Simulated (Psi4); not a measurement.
# C4H6 (methylenecyclopropane) at r2SCAN/def2-SVP

What is the vertical ionisation energy of C4H6 (methylenecyclopropane) at r2SCAN/def2-SVP? 

The calculation is run with Psi4 1.11.

1 further run of the same task is left out (set aside as unsound or not needed).

**What was measured.**

NIST CCCBDB quotes, for the gas: dipole moment 0.4 D.

The results are compared with them further down.

### 1 The molecule

C4H6 has 10 atoms, charge 0, and is taken as a singlet. SMILES: `C=C1CC1`. The coordinates come from a PBE0-D4/def2-TZVP relaxation.

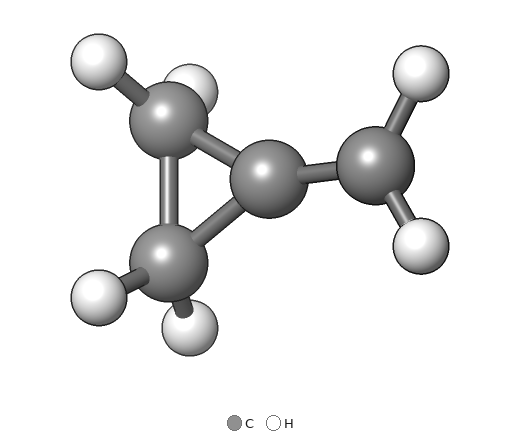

Viewed from a chosen angle; carbon grey, hydrogen white.

### 2 Energy and gradient at r2SCAN/def2-SVP

Input file job.in:

```
memory 2200 mb

molecule {
  0 1
  C     -2.35563810     1.41599068    -1.56335153
  C     -0.50493482     0.30405693    -0.33508624
  C      1.05773640    -1.93608111     0.02736323
  C      1.42872744     0.44162900     1.62276451
  H     -3.37225406     0.44812965    -3.05735010
  H     -2.92338742     3.33536661    -1.12070208
  H      0.23081115    -3.57683581     0.93847579
  H      2.48786224    -2.37676524    -1.37500252
  H      3.10404524     1.57221434     1.27467696
  H      0.84705084     0.37227605     3.58819307
  units au
  symmetry c1
  no_reorient
  no_com
}

set basis def2-SVP
set puream true
set e_convergence 1e-09
set d_convergence 1e-08
set scf_type pk
set dft_radial_points 99
set dft_spherical_points 590

E, wfn = gradient('r2scan', return_wfn=True)
oeprop(wfn, 'LOWDIN_CHARGES', 'QUADRUPOLE', 'MULLIKEN_CHARGES', title='R2SCAN')
```

Launch:

```bash
psi4 -i job.in -o job.out -n 1
```

job.out (excerpt; [...] marks lines left out):

```text
[...]
  Running in c1 symmetry.
[...]
  Nuclear repulsion =  109.841328048220618
[...]
  Multiplicity = 1
[...]
  Nalpha       = 15
  Nbeta        = 15
[...]
    Number of basis functions: 86
[...]
   @RKS iter   1:  -155.37027810472250    2.57345e-02   9.22586e-03 ADIIS/DIIS
[...]
   @RKS iter  11:  -155.74644200921011   -1.64846e-12   3.41593e-09 DIIS
[...]
    Orbital Energies [Eh]
    ---------------------
    Doubly Occupied:
       1A    -10.059082     2A    -10.055636     3A    -10.055594
       4A    -10.041729     5A     -0.830171     6A     -0.677145
       7A     -0.570249     8A     -0.498873     9A     -0.448580
      10A     -0.433773    11A     -0.399647    12A     -0.339043
      13A     -0.284139    14A     -0.263975    15A     -0.236463
[...]
  @RKS Final Energy:  -155.74644200921011
   => Energetics <=
    Nuclear Repulsion Energy =            109.8413280482206176
    One-Electron Energy =                -425.2294786098738655
    Two-Electron Energy =                 183.4328529763738516
    DFT Exchange-Correlation Energy =     -23.7911444239307315
    Empirical Dispersion Energy =           0.0000000000000000
    VV10 Nonlocal Energy =                  0.0000000000000000
    Total Energy =                       -155.7464420092101136
[...]
  -Total Gradient:
     Atom            X                  Y                   Z
    ------   -----------------  -----------------  -----------------
       1        0.006425236993    -0.003866622645     0.004253169406
       2       -0.006362395362     0.003856683036    -0.004212897871
       3        0.000147586456    -0.002315920556    -0.001040556747
       4        0.000785784205     0.001724094777     0.001663399824
       5        0.003666344359     0.003397891698     0.005335650987
       6        0.002061028347    -0.006847616633    -0.001529750557
       7        0.003065414682     0.006581434898    -0.003238077070
       8       -0.005405935349     0.002074658913     0.005435984965
       9       -0.006436784166    -0.004548444558     0.000998276626
      10        0.002028622355    -0.000041093207    -0.007681914674
[...]
 Multipole Moments:
 ------------------------------------------------------------------------------------
     Multipole            Electronic (a.u.)      Nuclear  (a.u.)        Total (a.u.)
 ------------------------------------------------------------------------------------
 L = 1.  Multiply by 2.5417464519 to convert [e a0] to [Debye]
 Dipole X            :          1.9950956           -1.8705265            0.1245691
 Dipole Y            :         -1.2029016            1.1279586           -0.0749430
 Dipole Z            :          1.3243150           -1.2415691            0.0827460
 Magnitude           :                                                    0.1672747
 L = 2.  Multiply by 1.3450342976 to convert [e a0^2] to [Debye ang]
 Quadrupole XX       :       -108.7131499           90.2979663          -18.4151837
 Quadrupole XY       :         42.1685177          -42.2407718           -0.0722541
[...]
  Mulliken Charges: (a.u.)
   Center  Symbol    Alpha    Beta     Spin     Total
       1     C     3.04814  3.04814  0.00000 -0.09628
       2     C     3.04997  3.04997  0.00000 -0.09995
       3     C     3.03710  3.03710  0.00000 -0.07419
       4     C     3.03708  3.03708  0.00000 -0.07416
       5     H     0.48136  0.48136  0.00000  0.03727
       6     H     0.48136  0.48136  0.00000  0.03728
       7     H     0.46625  0.46625  0.00000  0.06750
       8     H     0.46625  0.46625  0.00000  0.06750
       9     H     0.46625  0.46625  0.00000  0.06751
      10     H     0.46625  0.46625  0.00000  0.06751
[...]
```

It took 33 s on 1 thread of Intel Xeon 6975P-C (Granite Rapids), shared host; peak memory 1.3 GiB.

### 3 The doublet cation

Input file job.dat:

```
memory 2200 mb

molecule {
  1 2
  C     -2.35563810     1.41599068    -1.56335153
  C     -0.50493482     0.30405693    -0.33508624
  C      1.05773640    -1.93608111     0.02736323
  C      1.42872744     0.44162900     1.62276451
  H     -3.37225406     0.44812965    -3.05735010
  H     -2.92338742     3.33536661    -1.12070208
  H      0.23081115    -3.57683581     0.93847579
  H      2.48786224    -2.37676524    -1.37500252
  H      3.10404524     1.57221434     1.27467696
  H      0.84705084     0.37227605     3.58819307
  units au
  symmetry c1
}

set {
  reference uks
  puream true
  e_convergence 1e-09
  d_convergence 1e-08
  scf_type pk
  dft_radial_points 99
  dft_spherical_points 590
  maxiter 100
}

e, wfn = gradient("r2scan/def2-SVP", return_wfn=True)
oeprop(wfn, "MAYER_INDICES", "QUADRUPOLE", "DIPOLE")
print_variables()
```

Launch:

```bash
psi4 -n 1 job.dat job.out
```

job.out (excerpt; [...] marks lines left out):

```text
[...]
  Running in c1 symmetry.
[...]
  Nuclear repulsion =  109.841328048220618
[...]
  Multiplicity = 2
[...]
  Nalpha       = 15
  Nbeta        = 14
[...]
    Number of basis functions: 86
[...]
   @UKS iter   1:  -155.17838236581801    2.17630e-01   7.19842e-03 ADIIS/DIIS
[...]
   @UKS iter  14:  -155.39302900084073   -1.10845e-12   3.73039e-09 DIIS
[...]
   @S^2 Observed:                7.535552355E-01
[...]
    Orbital Energies [Eh]
    ---------------------
    Alpha Occupied:
       1A    -10.370831     2A    -10.359940     3A    -10.285092
       4A    -10.285049     5A     -1.095258     6A     -0.984652
       7A     -0.799800     8A     -0.752595     9A     -0.696797
      10A     -0.689745    11A     -0.674113    12A     -0.559881
      13A     -0.555444    14A     -0.519201    15A     -0.518152
    Alpha Virtual:
      16A     -0.314291    17A     -0.132214    18A     -0.099648
      19A     -0.086436    20A     -0.058683    21A     -0.051450
      22A     -0.017520    23A     -0.012122    24A      0.028227
      25A      0.048204    26A      0.089301    27A      0.100314
[...]
  @UKS Final Energy:  -155.39302900084073
   => Energetics <=
    Nuclear Repulsion Energy =            109.8413280482206176
    One-Electron Energy =                -417.4753808342753700
    Two-Electron Energy =                 175.7435909288893754
    DFT Exchange-Correlation Energy =     -23.5025671436753214
    Empirical Dispersion Energy =           0.0000000000000000
    VV10 Nonlocal Energy =                  0.0000000000000000
    Total Energy =                       -155.3930290008407269
[...]
  -Total Gradient:
     Atom            X                  Y                   Z
    ------   -----------------  -----------------  -----------------
       1        0.071711272027    -0.043088784373     0.047581291090
       2       -0.095737314429     0.057568014644    -0.063526197352
       3        0.006195599349    -0.018409729729    -0.003544506469
       4        0.010340688207     0.008431754475     0.014519476042
       5        0.005286331077     0.004165499951     0.007348229013
       6        0.003209503449    -0.009278922424    -0.001705290431
       7        0.006423051292     0.010040578265    -0.001296471039
       8       -0.004794457368     0.004065338689     0.010205522672
       9       -0.006947031332    -0.009718027239     0.000947092836
      10        0.004280670539    -0.003756572765    -0.010550361814
[...]
```

Wall time 59 s (1 thread of Intel Xeon 6975P-C (Granite Rapids), shared host); peak memory 1.3 GiB.

### 4 Summary of results

At r2SCAN/def2-SVP:

| quantity | value |
| --- | --- |
| singlet C4H6: total energy | -155.74644 Eh |
| singlet C4H6: dipole moment | 0.43 D |
| singlet C4H6: HOMO energy | -6.43 eV |
| singlet C4H6: LUMO energy | -0.46 eV |
| singlet C4H6: HOMO–LUMO gap | 5.97 eV |
| singlet C4H6: largest force on an atom | 0.443 eV/Å |
| doublet cation: total energy | -155.39303 Eh |
| doublet cation: HOMO energy (highest over α and β) | -14.05 eV |
| doublet cation: LUMO energy (lowest over α and β) | -12.69 eV |
| doublet cation: ⟨S²⟩ | 0.754 |
| doublet cation: largest force on an atom | 6.608 eV/Å |
| vertical ionisation energy (to the doublet cation) | 9.617 eV |

**Reading.** Removing an electron at fixed nuclei costs 9.62 eV (222 kcal/mol). The largest force (singlet C4H6) is 0.44 eV/Å: the shape isn't a stationary point for this species at this level. The negative HOMO energy of the first species, 6.43 eV, lies 3.18 eV below that difference. At r2SCAN/def2-SVP: Experiment gives 0.40 D for the dipole moment (NIST CCCBDB), so the computed value is 0.03 D (6 %) too high.
